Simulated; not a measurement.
**C$_{4}$H$_{12}$FN$_{2}$Y: molecular dynamics (part 1 of 2)**

System: C$_{4}$H$_{12}$FN$_{2}$Y.
Method: RKS r2SCAN-d3bj/def2-SVP.

The geometry comes from this level: PBE0-D4/def2-TZVP. Figures and captions count atoms from 1; the log counts them from 0 in places.

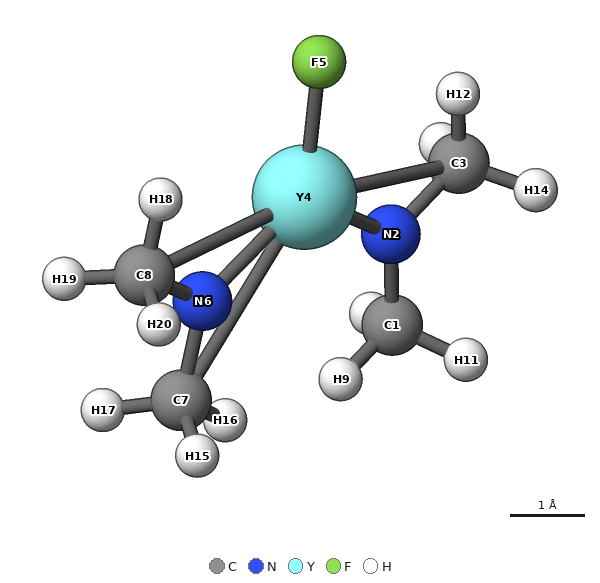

The starting structure (ball-and-stick view, seen at a tilt; atoms are numbered from 1 in the order of the input). Sticks mark near contacts.

**Input file**
```yaml
crystal:
  periodic: [false, false, false]
  atoms:
    - {symbol: C, position_ang: [0.218848, -1.048194, -2.221061]}
    - {symbol: N, position_ang: [1.063608, -1.118514, -1.058020]}
    - {symbol: C, position_ang: [2.212418, -1.956612, -1.302811]}
    - {symbol: Y, position_ang: [0.806688, -0.174335, 0.851528]}
    - {symbol: F, position_ang: [2.186178, -0.466320, 2.295240]}
    - {symbol: N, position_ang: [-0.887920, 1.080332, 1.248628]}
    - {symbol: C, position_ang: [-1.976550, 1.414987, 0.368671]}
    - {symbol: C, position_ang: [-1.046686, 1.716520, 2.533832]}
    - {symbol: H, position_ang: [-0.654291, -0.411836, -2.038756]}
    - {symbol: H, position_ang: [0.745629, -0.632074, -3.095295]}
    - {symbol: H, position_ang: [-0.159620, -2.038428, -2.522957]}
    - {symbol: H, position_ang: [2.858512, -2.011631, -0.417526]}
    - {symbol: H, position_ang: [2.833731, -1.582763, -2.132766]}
    - {symbol: H, position_ang: [1.929038, -2.990124, -1.560070]}
    - {symbol: H, position_ang: [-2.952095, 1.096905, 0.771274]}
    - {symbol: H, position_ang: [-1.859260, 0.932521, -0.608234]}
    - {symbol: H, position_ang: [-2.048867, 2.499750, 0.186945]}
    - {symbol: H, position_ang: [-0.217884, 1.462371, 3.206401]}
    - {symbol: H, position_ang: [-1.073901, 2.815524, 2.455878]}
    - {symbol: H, position_ang: [-1.977557, 1.411911, 3.039109]}
basis:
  gaussian: {orbitals: def2-SVP}
hamiltonian: {xc: {name: r2SCAN}, dispersion: d3bj}
md: {timestep: 2 fs, n_steps: 30, ensemble: nvt_langevin, temperature: 1500, initial_velocities: maxwell_boltzmann, friction: 0.01, seed: 53}
```

Launched with:
```bash
dft run in.yaml --threads 4 --pin off --events-out ev --progress --plain --max-ram 63488MiB --backend cuda --devices 0, --max-vram 37GiB
```

**What the program printed**
```
Warning: the engine holds no damping parameters fitted to this dispersion correction and functional, so the run takes those fitted to r2scan beside the three-body term, which d3bj leaves out (hamiltonian.dispersion, under Limitations)
Functional definition: r2SCAN
  name "r2SCAN"
  cite "Furness, Kaplan, Ning, Perdew & Sun, J. Phys. Chem. Lett. 11, 8208 (2020) doi:10.1021/acs.jpclett.0c02405"
  cite "Furness, Kaplan, Ning, Perdew & Sun, J. Phys. Chem. Lett. 11, 9248 (2020) doi:10.1021/acs.jpclett.0c03077"
  parent r2scan
  parameter k0 = 0.174
  parameter k1 = 0.065
  parameter a1 = 4.9479
  exchange = r2scan_x(k0 = k0, k1 = k1, a1 = a1)
  correlation = r2scan_c
2109 factors; their error is unknown
mean field evaluation 1: about -11052.6078 eV, gradient 9.6e1 eV
mean field evaluation 2: about -10928.5828 eV, gradient 2.3e2 eV
mean field evaluation 4: about -11074.0200 eV, gradient 1.2e1 eV
mean field evaluation 8: about -11074.3318 eV, gradient 1.3e-1 eV
mean field evaluation 16: about -11074.2415 eV, gradient 5.7e-4 eV
mean field -11074.24148942 eV, -406.9708683458 hartree, gradient 1.8e-5 eV, S^2 0.000000; 0 other end points of the search recorded, 0 dependent functions left out
the calculation of the forces begins
reference -11074.24151536 eV, -406.9708692988 hartree; 35, 35 occupied and 154, 154 virtual orbitals, 2109 factors
md step     0: t =     0.00 fs  T =  1425.0 K  F+E_penalty+E_count = -11074.37770540 eV  E_kin = 3.683910 eV  (33 SCF iters)
these checks for a lower state are left out or cut short: starts, cluster_reference, orbital_swaps, neighbouring_geometries, increment
2109 factors; their error is unknown
mean field -11072.81580852 eV, -406.9184755389 hartree, gradient 2.5e-5 eV, S^2 0.000000; 0 other end points of the search recorded, 0 dependent functions left out
the calculation of the forces begins
reference -11072.81583442 eV, -406.9184764908 hartree; 35, 35 occupied and 154, 154 virtual orbitals, 2109 factors
md step     1: t =     2.00 fs  T =   981.4 K  F+E_penalty+E_count = -11072.95179985 eV  E_kin = 2.537065 eV  (31 SCF iters, 3 dispersion substeps)
[... from here on the SCF iterations and repeated set-up lines of each step are left out, up to the last step ...]
md step     2: t =     4.00 fs  T =   876.5 K  F+E_penalty+E_count = -11072.92845653 eV  E_kin = 2.265813 eV  (31 SCF iters, 3 dispersion substeps)
md step     3: t =     6.00 fs  T =   791.9 K  F+E_penalty+E_count = -11072.29720350 eV  E_kin = 2.047204 eV  (31 SCF iters, 3 dispersion substeps)
md step     4: t =     8.00 fs  T =   643.5 K  F+E_penalty+E_count = -11071.93180548 eV  E_kin = 1.663648 eV  (32 SCF iters, 3 dispersion substeps)
md step     5: t =    10.00 fs  T =  1080.1 K  F+E_penalty+E_count = -11073.18523800 eV  E_kin = 2.792311 eV  (31 SCF iters, 3 dispersion substeps)
md step     6: t =    12.00 fs  T =  1236.8 K  F+E_penalty+E_count = -11073.38859630 eV  E_kin = 3.197463 eV  (32 SCF iters, 3 dispersion substeps)
md step     7: t =    14.00 fs  T =   989.5 K  F+E_penalty+E_count = -11072.78038209 eV  E_kin = 2.558055 eV  (31 SCF iters, 3 dispersion substeps)
md step     8: t =    16.00 fs  T =   870.0 K  F+E_penalty+E_count = -11072.65641686 eV  E_kin = 2.249017 eV  (31 SCF iters, 3 dispersion substeps)
md step     9: t =    18.00 fs  T =   723.8 K  F+E_penalty+E_count = -11072.08894680 eV  E_kin = 1.871119 eV  (32 SCF iters, 3 dispersion substeps)
md step    10: t =    20.00 fs  T =   838.3 K  F+E_penalty+E_count = -11072.35722627 eV  E_kin = 2.167181 eV  (31 SCF iters, 3 dispersion substeps)
md step    11: t =    22.00 fs  T =  1118.4 K  F+E_penalty+E_count = -11073.04699581 eV  E_kin = 2.891366 eV  (32 SCF iters, 3 dispersion substeps)
md step    12: t =    24.00 fs  T =   880.1 K  F+E_penalty+E_count = -11072.30493933 eV  E_kin = 2.275303 eV  (32 SCF iters, 3 dispersion substeps)
md step    13: t =    26.00 fs  T =   643.8 K  F+E_penalty+E_count = -11071.95563099 eV  E_kin = 1.664228 eV  (31 SCF iters, 3 dispersion substeps)
md step    14: t =    28.00 fs  T =   549.2 K  F+E_penalty+E_count = -11071.59417819 eV  E_kin = 1.419857 eV  (32 SCF iters, 3 dispersion substeps)
md step    15: t =    30.00 fs  T =   683.5 K  F+E_penalty+E_count = -11071.74901161 eV  E_kin = 1.766918 eV  (32 SCF iters, 3 dispersion substeps)
md step    16: t =    32.00 fs  T =   946.0 K  F+E_penalty+E_count = -11072.55638798 eV  E_kin = 2.445607 eV  (31 SCF iters, 3 dispersion substeps)
md step    17: t =    34.00 fs  T =   964.8 K  F+E_penalty+E_count = -11072.83251800 eV  E_kin = 2.494202 eV  (32 SCF iters, 3 dispersion substeps)
md step    18: t =    36.00 fs  T =   958.5 K  F+E_penalty+E_count = -11072.67261724 eV  E_kin = 2.478042 eV  (32 SCF iters, 3 dispersion substeps)
md step    19: t =    38.00 fs  T =   712.5 K  F+E_penalty+E_count = -11071.94457032 eV  E_kin = 1.842001 eV  (32 SCF iters, 3 dispersion substeps)
md step    20: t =    40.00 fs  T =   548.6 K  F+E_penalty+E_count = -11071.26963145 eV  E_kin = 1.418225 eV  (34 SCF iters, 3 dispersion substeps)
md step    21: t =    42.00 fs  T =   587.4 K  F+E_penalty+E_count = -11071.42071659 eV  E_kin = 1.518437 eV  (32 SCF iters, 3 dispersion substeps)
md step    22: t =    44.00 fs  T =   695.1 K  F+E_penalty+E_count = -11071.79839020 eV  E_kin = 1.796945 eV  (32 SCF iters, 3 dispersion substeps)
md step    23: t =    46.00 fs  T =   826.2 K  F+E_penalty+E_count = -11072.22236392 eV  E_kin = 2.135991 eV  (31 SCF iters, 3 dispersion substeps)
md step    24: t =    48.00 fs  T =   954.5 K  F+E_penalty+E_count = -11072.81647969 eV  E_kin = 2.467520 eV  (32 SCF iters, 3 dispersion substeps)
md step    25: t =    50.00 fs  T =   894.2 K  F+E_penalty+E_count = -11072.38333660 eV  E_kin = 2.311669 eV  (32 SCF iters, 3 dispersion substeps)
md step    26: t =    52.00 fs  T =   782.7 K  F+E_penalty+E_count = -11072.07451153 eV  E_kin = 2.023475 eV  (31 SCF iters, 3 dispersion substeps)
md step    27: t =    54.00 fs  T =   828.2 K  F+E_penalty+E_count = -11072.12093977 eV  E_kin = 2.140979 eV  (31 SCF iters, 3 dispersion substeps)
md step    28: t =    56.00 fs  T =   830.5 K  F+E_penalty+E_count = -11072.30143174 eV  E_kin = 2.147128 eV  (32 SCF iters, 3 dispersion substeps)
md step    29: t =    58.00 fs  T =   848.1 K  F+E_penalty+E_count = -11072.21345586 eV  E_kin = 2.192462 eV  (31 SCF iters, 3 dispersion substeps)
these checks for a lower state are left out or cut short: starts, cluster_reference, orbital_swaps, neighbouring_geometries, increment
2109 factors; their error is unknown
mean field -11072.25449030 eV, -406.8978474747 hartree, gradient 2.5e-5 eV, S^2 0.000000; 0 other end points of the search recorded, 0 dependent functions left out
the calculation of the forces begins
reference -11072.25451722 eV, -406.8978484642 hartree; 35, 35 occupied and 154, 154 virtual orbitals, 2109 factors
2109 factors; their error is unknown
mean field evaluation 256: about -11072.3516 eV, gradient 4.3e-1 eV
mean field -11072.25449030 eV, -406.8978474747 hartree, gradient 4.8e-5 eV, S^2 0.000000; 1 other end points of the search recorded, 0 dependent functions left out
the calculation of the forces begins
reference -11072.25451722 eV, -406.8978484642 hartree; 35, 35 occupied and 154, 154 virtual orbitals, 2109 factors
md step    30: t =    60.00 fs  T =   961.5 K  F+E_penalty+E_count = -11072.38809022 eV  E_kin = 2.485608 eV  (34 SCF iters, 3 dispersion substeps)
```

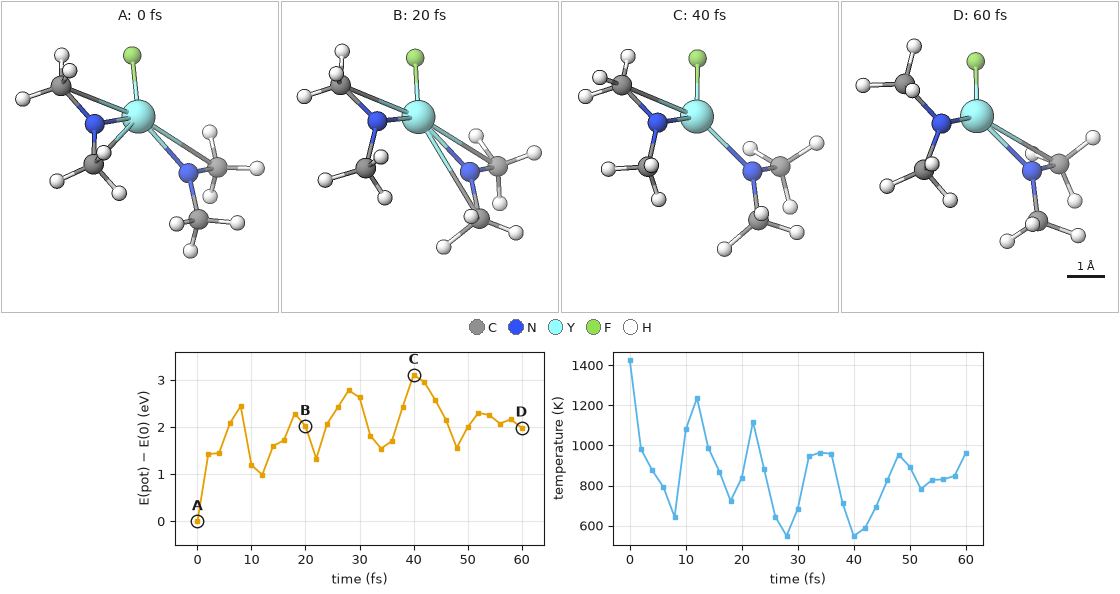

Frames of the molecular dynamics (ball-and-stick, seen at a tilt) above the curves, on which the letters mark them. The trajectory kept here has 31 frames over 60 fs. The temperature starts at 1425 K, ranges from 549 to 1425 K and averages 814 K over the second half. The potential energy ends 1.990 eV above its first value. After an unweighted best fit of the last frame on the first, the root-mean-square displacement is 0.50 Å, and H12 has moved furthest (0.93 Å).

```
Total energy: -11072.38811715 eV, -406.9027581710 hartree
Atom 0 at    -0.108190    -1.024717    -2.210552 Å, force     2.560986    -0.887803    -0.766868 eV/Å
Atom 1 at     0.828581    -1.081222    -1.075593 Å, force    -0.920093     0.167936     0.712109 eV/Å
Atom 2 at     2.092198    -1.676450    -1.432103 Å, force     0.884707    -0.443783    -0.398054 eV/Å
Atom 3 at     0.743832    -0.007509     0.815092 Å, force     0.031570    -0.702258    -0.635576 eV/Å
Atom 4 at     2.506241    -0.108769     1.804360 Å, force    -0.148630     0.142633     0.171634 eV/Å
Atom 5 at    -1.197171     0.722923     1.424459 Å, force    -2.392678     4.100212     0.908230 eV/Å
Atom 6 at    -2.443190     1.332200     0.631811 Å, force     1.109541    -2.844230    -0.803129 eV/Å
Atom 7 at    -1.432712     1.394651     2.827423 Å, force    -1.464615    -0.902292    -1.290186 eV/Å
Atom 8 at    -1.141409    -0.999938    -1.949283 Å, force    -1.270223    -0.213235     0.575402 eV/Å
Atom 9 at     0.124539    -0.034806    -2.664326 Å, force    -0.374862    -0.545855    -1.060285 eV/Å
Atom 10 at     0.103208    -1.965959    -2.927004 Å, force    -0.692302     2.101916     1.071943 eV/Å
Atom 11 at     2.976749    -0.922107    -1.255389 Å, force    -0.968656    -1.679206     0.040514 eV/Å
Atom 12 at     2.080970    -1.846203    -2.554373 Å, force     0.410560    -0.032643     0.811841 eV/Å
```

Cost: the run behind this (20 atoms in its input) took 37 s of wall time on one NVIDIA H100 GPU, with 4 threads of AMD EPYC 7R13. The host and GPU were shared, so the time is rough. The program was a development build.
